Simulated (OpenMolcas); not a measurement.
# Ni²⁺: multiconfigurational calculation

System: Ni²⁺, among 4 point charges of −0.75 e at 2.06 Å, square (D4h), whose field is part of the energies.
Method: state-averaged CASSCF, active space 8 electrons in the shell 3d, basis ANO-RCC-VDZP, DKH2 scalar Hamiltonian, spin-orbit coupling by RASSI with atomic mean-field integrals (OpenMolcas).

The program's output (extracts):
```
--- SEWARD ---
Basis set label: NI.ANO-RCC...5S4P2D1F.

      Electronic valence basis set:
      ------------------
      Associated Effective Charge  28.000000 au
      Associated Actual Charge     28.000000 au
      Nuclear Model: Point charge

      Shell  nPrim  nBasis  Cartesian Spherical Contaminant
         s      21       5        X
         p      15       4        X
         d      10       2                 X
         f       6       1                 X
                  Relativistic Douglas-Kroll-Hess integrals:
                    - DKH order of Hamiltonian: 2
                    - DKH order of Properties : 0
                  Atomic mean-field integrals
--- RASSCF ---
Wave function specifications:
      -----------------------------

      Number of closed shell electrons          18
      Number of electrons in active shells       8
      Max number of holes in RAS1 space          0
      Max nr of electrons in RAS3 space          0
      Number of inactive orbitals                9
      Number of active orbitals                  5
      Number of secondary orbitals              20
      Spin quantum number                      1.0
      State symmetry                             1
Orbital specifications:
      -----------------------

      Symmetry species                           1   2
                                                ag  au
      Frozen orbitals                            0   0
      Inactive orbitals                          3   6
      Active orbitals                            5   0
      RAS1 orbitals                              0   0
      RAS2 orbitals                              5   0
      RAS3 orbitals                              0   0
      Secondary orbitals                         7  13
      Deleted orbitals                           0   0
      Number of basis functions                 15  19
      Number of CSFs                            10
      Number of root(s) required                10
      Iter CI   SX   CI       RASSCF       Energy    max ROT     max BLB   max BLB  Level Ln srch  Step   QN
          iter iter root      energy       change     param      element    value   shift minimum  type update
 Nr of preliminary CI iterations:   1
      Total energies have been shifted. Add                -1000.00 au
        1   1    6    0  -519.61680045    0.00E+00   9.30E-02    8  15 1  3.39E-01*  0.00   0.00    SX    NO
        2   1    6    0  -519.64056819   -2.38E-02* -7.20E-02    6  12 2  2.91E-01*  0.04   0.00    SX    NO
        3   1    6    0  -519.64779528   -7.23E-03*  6.69E-02    5  11 2 -2.48E-01*  0.00   0.00    SX    NO
        4   1    6    0  -519.65554789   -7.75E-03* -6.36E-02    6  12 2  2.33E-01*  0.02   0.00    SX    NO
        5   1    6    0  -519.65765772   -2.11E-03* -2.73E-02    5  11 2 -2.23E-01*  0.00   0.51    LS   YES
        6   1    6    0  -519.69711695   -3.95E-02* -4.43E-03    8  15 1  2.66E-02*  0.00   1.14    QN   YES
        7   1    5    0  -519.69774821   -6.31E-04* -7.28E-04    6  13 1 -2.16E-03*  0.00   0.93    QN   YES
        8   1    4    0  -519.69775274   -4.53E-06* -2.45E-04    6   9 1 -2.25E-04*  0.00   1.04    QN   YES
        9   1    4    0  -519.69775285   -1.02E-07*  1.05E-04    6   9 1 -6.61E-05   0.00   1.42    QN   YES
       10   1    3    0  -519.69775286   -1.15E-08*  1.01E-06    5  12 1  4.30E-06   0.00   1.01    QN   YES
       11   1    2    0  -519.69775286   -9.32E-12  -2.42E-07    5  12 1  6.37E-07   0.00   2.50    QN   YES
      Convergence after 11 iterations
       12   1    2    0  -519.69775286   -1.59E-12  -2.42E-07    6  13 1 -1.06E-07   0.00   2.50    QN   YES
      Natural orbitals and occupation numbers for root  1
      sym 1:   1.772635   1.227365   2.000000   1.772635   1.227365
      Natural orbitals and occupation numbers for root  2
      sym 1:   1.772635   1.227365   2.000000   1.227365   1.772635
      Natural orbitals and occupation numbers for root  3
      sym 1:   2.000000   1.000000   1.000000   2.000000   2.000000
::    RASSCF root number  1 Total energy:  -1519.73008972
::    RASSCF root number  2 Total energy:  -1519.73008972
::    RASSCF root number  3 Total energy:  -1519.72876066
::    RASSCF root number  4 Total energy:  -1519.72212390
::    RASSCF root number  5 Total energy:  -1519.72136281
::    RASSCF root number  6 Total energy:  -1519.72093405
::    RASSCF root number  7 Total energy:  -1519.72093405
::    RASSCF root number  8 Total energy:  -1519.64791580
::    RASSCF root number  9 Total energy:  -1519.62765893
::    RASSCF root number 10 Total energy:  -1519.62765893
--- RASSCF ---
Wave function specifications:
      -----------------------------

      Number of closed shell electrons          18
      Number of electrons in active shells       8
      Max number of holes in RAS1 space          0
      Max nr of electrons in RAS3 space          0
      Number of inactive orbitals                9
      Number of active orbitals                  5
      Number of secondary orbitals              20
      Spin quantum number                      0.0
      State symmetry                             1
Orbital specifications:
      -----------------------

      Symmetry species                           1   2
                                                ag  au
      Frozen orbitals                            0   0
      Inactive orbitals                          3   6
      Active orbitals                            5   0
      RAS1 orbitals                              0   0
      RAS2 orbitals                              5   0
      RAS3 orbitals                              0   0
      Secondary orbitals                         7  13
      Deleted orbitals                           0   0
      Number of basis functions                 15  19
      Number of CSFs                            15
      Number of root(s) required                15
      Iter CI   SX   CI       RASSCF       Energy    max ROT     max BLB   max BLB  Level Ln srch  Step   QN
          iter iter root      energy       change     param      element    value   shift minimum  type update
 Nr of preliminary CI iterations:   1
      Total energies have been shifted. Add                -1000.00 au
        1   1    4    0  -519.61301226    0.00E+00   3.55E-03    7  14 1 -1.14E-02*  0.00   0.00    SX    NO
        2   1    5    0  -519.61305652   -4.43E-05*  2.90E-03    4  12 2 -1.18E-02*  0.00   0.00    SX    NO
        3   1    5    0  -519.61305313    3.39E-06*  3.08E-03    4  12 2  1.04E-02*  0.00   0.00    SX    NO
        4   1    5    0  -519.61304765    5.48E-06* -3.15E-03    4  12 2 -1.10E-02*  0.00   0.00    SX    NO
        5   1    5    0  -519.61304244    5.21E-06* -2.25E-03    4  12 2  1.12E-02*  0.00   0.49    SX   YES
        6   1    5    0  -519.61312911   -8.67E-05* -6.45E-04    4  12 2 -4.54E-03*  0.00   0.71    QN   YES
        7   1    3    0  -519.61314617   -1.71E-05* -3.43E-06    7  14 1  2.14E-05   0.00   1.00    QN   YES
        8   1    2    0  -519.61314617   -4.12E-10  -2.60E-07    4  12 2  3.93E-07   0.00   1.00    QN   YES
      Convergence after  8 iterations
        9   1    2    0  -519.61314617    4.55E-13  -2.60E-07    6   9 1 -1.08E-07   0.00   1.00    QN   YES
      Natural orbitals and occupation numbers for root  1
      sym 1:   1.845619   1.060474   1.845619   1.588092   1.660196
      Natural orbitals and occupation numbers for root  2
      sym 1:   1.397082   1.602918   1.602918   1.397082   2.000000
      Natural orbitals and occupation numbers for root  3
      sym 1:   1.602918   1.397082   2.000000   1.602918   1.397082
::    RASSCF root number  1 Total energy:  -1519.65952150
::    RASSCF root number  2 Total energy:  -1519.65458079
::    RASSCF root number  3 Total energy:  -1519.65458079
::    RASSCF root number  4 Total energy:  -1519.65010384
::    RASSCF root number  5 Total energy:  -1519.64587599
::    RASSCF root number  6 Total energy:  -1519.63108904
::    RASSCF root number  7 Total energy:  -1519.63032221
::    RASSCF root number  8 Total energy:  -1519.61494618
::    RASSCF root number  9 Total energy:  -1519.61494618
::    RASSCF root number 10 Total energy:  -1519.60442055
::    RASSCF root number 11 Total energy:  -1519.60274442
::    RASSCF root number 12 Total energy:  -1519.59765401
::    RASSCF root number 13 Total energy:  -1519.59765401
::    RASSCF root number 14 Total energy:  -1519.59582813
::    RASSCF root number 15 Total energy:  -1519.44292484
--- RASSI ---
SPIN-FREE ENERGIES:
  (Shifted by EMIN (a.u.) =      -1519.7300897177)

 SF State       Relative EMIN(au)   Rel lowest level(eV)    D:o, cm**(-1)      L_eff

     1             0.0000000000        0.0000000000              0.0000         3.0
     2             0.0000000000        0.0000000000              0.0000         3.0
     3             0.0013290608        0.0361655860            291.6951         3.0
     4             0.0079658137        0.2167608334           1748.2940         3.0
     5             0.0087269060        0.2374712092           1915.3345         2.9
     6             0.0091556698        0.2491384686           2009.4373         3.0
     7             0.0091556698        0.2491384686           2009.4373         3.0
    11             0.0705682167        1.9202590004          15487.9333         2.1
    12             0.0755089280        2.0547026040          16572.2941         2.1
    13             0.0755089280        2.0547026040          16572.2941         2.1
    14             0.0799858736        2.1765264996          17554.8701         2.1
     8             0.0821739178        2.2360662170          18035.0903         1.1
    15             0.0842137258        2.2915722213          18482.7764         2.0
    16             0.0990006743        2.6939455858          21728.1365         4.0
    17             0.0997675127        2.7148123221          21896.4381         4.0
     9             0.1024307861        2.7872836835          22480.9590         1.0
    10             0.1024307861        2.7872836835          22480.9590         1.0
    18             0.1151435339        3.1332151752          25271.0847         4.0
    19             0.1151435339        3.1332151752          25271.0847         4.0
    20             0.1256691714        3.4196323611          27581.1951         4.0
    21             0.1273452937        3.4652419727          27949.0614         4.0
    22             0.1324357120        3.6037593123          29066.2791         4.0
    23             0.1324357120        3.6037593123          29066.2791         4.0
    24             0.1342615899        3.6534439800          29467.0129         4.0
    25             0.2871648745        7.8141543166          63025.4050         0.0
     Dipole printing threshold changed to   1.00000000E+00
Eigenvalues of complex Hamiltonian:
   -----------------------------------
  (Shifted by EMIN (a.u.) =      -1519.7300897177)

 SO State       Relative EMIN(au)   Rel lowest level(eV)    D:o, cm**(-1)     J-value

     1            -0.0045461935        0.0000000000              0.0000         1.7
     2            -0.0044491863        0.0026396979             21.2906         1.6
     3            -0.0029320366        0.0439234460            354.2665         2.9
     4            -0.0029320366        0.0439234460            354.2665         2.9
     5            -0.0021852262        0.0642451906            518.1724         3.4
     6             0.0026314462        0.1953135249           1575.3098         1.7
     7             0.0026314462        0.1953135249           1575.3098         1.7
     8             0.0031959902        0.2106755491           1699.2129         2.4
     9             0.0039959553        0.2324437086           1874.7849         3.2
    10             0.0041655914        0.2370597425           1912.0158         3.6
    11             0.0041655914        0.2370597425           1912.0158         3.6
    12             0.0042084656        0.2382264078           1921.4256         3.9
    13             0.0063359797        0.2961190179           2388.3609         1.0
    14             0.0090600749        0.3702454238           2986.2307         2.8
    15             0.0090600749        0.3702454239           2986.2307         2.8
    16             0.0091051549        0.3714721131           2996.1246         2.5
    17             0.0103733392        0.4059811644           3274.4589         2.9
    18             0.0126514969        0.4679729957           3774.4568         1.5
    19             0.0137106863        0.4967950055           4006.9219         1.8
    20             0.0137106863        0.4967950055           4006.9219         1.8
    21             0.0144287700        0.5163350584           4164.5231         2.0
    22             0.0698871859        2.0254354360          16336.2385         2.0
    23             0.0740010416        2.1373791511          17239.1255         1.8
    24             0.0740010416        2.1373791511          17239.1255         1.8
    25             0.0794002500        2.2842990980          18424.1147         1.1
    26             0.0828857679        2.3791448713          19189.0975         1.7
    27             0.0832898594        2.3901407615          19277.7853         1.1
    28             0.0836793481        2.4007392868          19363.2682         1.5
    29             0.0836793481        2.4007392868          19363.2682         1.5
    30             0.0990961890        2.8202529009          22746.8737         1.6
    31             0.0998450413        2.8406302096          22911.2278         1.6
    32             0.1017317777        2.8919709233          23325.3185         1.1
    33             0.1020434123        2.9004509312          23393.7144         1.0
    34             0.1027912057        2.9207994271          23557.8361         1.3
    35             0.1027912057        2.9207994271          23557.8361         1.3
    36             0.1040097320        2.9539572155          23825.2717         1.0
    37             0.1041559112        2.9579349560          23857.3544         0.9
    38             0.1152347745        3.2594061836          26288.8838         2.8
    39             0.1152347745        3.2594061835          26288.8838         2.8
    40             0.1257889008        3.5465985909          28605.2468         3.5
    41             0.1274424125        3.5915929372          28968.1506         3.5
Weights of the five most important spin-orbit-free states for each spin-orbit state.

 SO State  Total energy (au)           Spin-free states, spin, and weights
 -------------------------------------------------------------------------------------------------------
    1        -0.004546       2 1.0  0.4908    1 1.0  0.4908    5 1.0  0.0078    7 1.0  0.0049    6 1.0  0.0049
    2        -0.004449       2 1.0  0.4908    1 1.0  0.4908    7 1.0  0.0088    6 1.0  0.0088   16 0.0  0.0009
    3        -0.002932       2 1.0  0.4365    3 1.0  0.4229    1 1.0  0.0678    4 1.0  0.0595    5 1.0  0.0088
    4        -0.002932       1 1.0  0.4365    3 1.0  0.4229    2 1.0  0.0678    4 1.0  0.0595    5 1.0  0.0088
    5        -0.002185       3 1.0  0.6151    1 1.0  0.1501    2 1.0  0.1501    6 1.0  0.0421    7 1.0  0.0421
    6         0.002631       3 1.0  0.4303    2 1.0  0.2618    1 1.0  0.1915    4 1.0  0.0841    5 1.0  0.0278
    7         0.002631       3 1.0  0.4303    1 1.0  0.2618    2 1.0  0.1915    4 1.0  0.0841    5 1.0  0.0278
    8         0.003196       1 1.0  0.3822    2 1.0  0.3822    6 1.0  0.1048    7 1.0  0.1048    4 1.0  0.0244
    9         0.003996       4 1.0  0.5295    6 1.0  0.1487    7 1.0  0.1487    2 1.0  0.0863    1 1.0  0.0863
   10         0.004166       7 1.0  0.4097    5 1.0  0.2627    4 1.0  0.1769    6 1.0  0.0781    3 1.0  0.0423
   11         0.004166       6 1.0  0.4097    5 1.0  0.2627    4 1.0  0.1769    7 1.0  0.0781    3 1.0  0.0423
   12         0.004208       5 1.0  0.5738    7 1.0  0.2127    6 1.0  0.2127   24 0.0  0.0005   11 0.0  0.0004
```

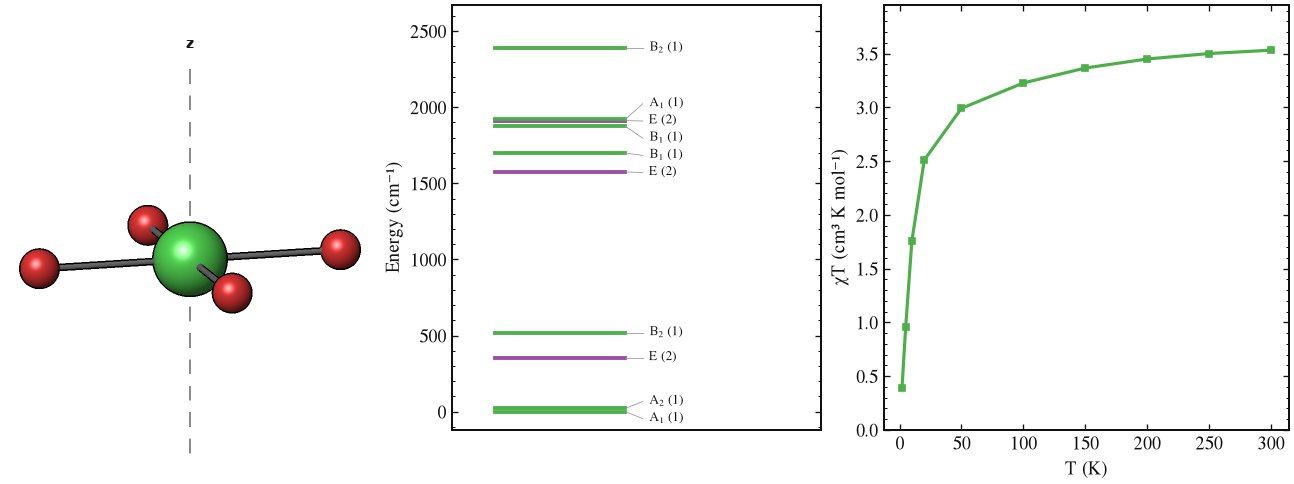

Ni²⁺ (3d⁸) among 4 point charges of −0.75 e at 2.06 Å, arranged as: square (D4h), with its levels and susceptibility. Labels give the representation in O, Td, D4 or D3 as the site allows (double group for half-integer spin) where it could be assigned and, in brackets, the degeneracy; spin-free states, where drawn, share the zero of the spin-orbit levels. Powder susceptibility by Van Vleck's formula. The ground level is A₁, non-degenerate, 100 % from states of spin multiplicity 3. The next level lies at 21 cm⁻¹ (A₂). χT is 0.385 cm³ K mol⁻¹ at 2 K and 3.53 at 300 K, an effective moment of 5.32 μB.

Input:
```
&GATEWAY
Coord
1

Ni 0.0 0.0 0.0
Basis=ANO-RCC-VDZP
Group=XYZ
NoMove
AngMom=0.0 0.0 0.0
AMFI
XField
2 Angstrom 0
2.060000 0.000000 0.000000 -0.750000
0.000000 2.060000 0.000000 -0.750000
&SEWARD
&RASSCF
FileOrb=start.orb
Symmetry=1
Spin=3
nActEl=8 0 0
Inactive=3 6
Ras2=5 0
CIRoot=10 10 1
SDav=10
CIMx=300
Iter=120 100
PrWF=0.3
OrbListing=Nothing
MaxOrb=0
>>> COPY $Project.JobIph JOB001
&RASSCF
FileOrb=start.orb
Symmetry=1
Spin=1
nActEl=8 0 0
Inactive=3 6
Ras2=5 0
CIRoot=15 15 1
SDav=15
CIMx=300
Iter=120 100
PrWF=0.3
OrbListing=Nothing
MaxOrb=0
>>> COPY $Project.JobIph JOB002
&RASSI
NrOfJobIphs=2 10 15
1 2 3 4 5 6 7 8 9 10
1 2 3 4 5 6 7 8 9 10 11 12 13 14 15
IphNames
JOB001
JOB002
EJob
SpinOrbit
DIPRint=1.0
SOCoupling=1000.0
Subsets=2
Property=9
'ANGMOM' 1 'ANGMOM' 2 'ANGMOM' 3 'MLTPL  1' 1 'MLTPL  1' 2 'MLTPL  1' 3
'AMFI' 1 'AMFI' 2 'AMFI' 3
SOProperty=3
'ANGMOM' 1 'ANGMOM' 2 'ANGMOM' 3
```

The file start.orb holds starting orbitals from an earlier step. A driver script formed the levels outside the program, from RASSI's spin-orbit matrix and the active-space energies, averaged over the components of each term or state.

Command:
```bash
OMP_NUM_THREADS=1 MOLCAS_MEM=1689 MOLCAS_PROJECT=a pymolcas a.inp > a.log  # once for each step of the input, in one work folder
```

Key numbers:

| quantity | value |
| --- | --- |
| outcome | converged |
| energy of the lowest spin-free term | −1519.73009 hartree |
| energy of the lowest spin-orbit level | −1519.73464 hartree |
| largest spread among components of a term | 0.0 cm⁻¹ |
| hardware | 1 thread of Arm Neoverse V2, 24 GiB of memory available, shared host |
| wall time | 4.8 s |

Remarks:

Without dynamic correlation the splittings between terms come out too large, often by 20 to 50 %. Caveats: point charges lack covalency, field too small at true ligand charges.
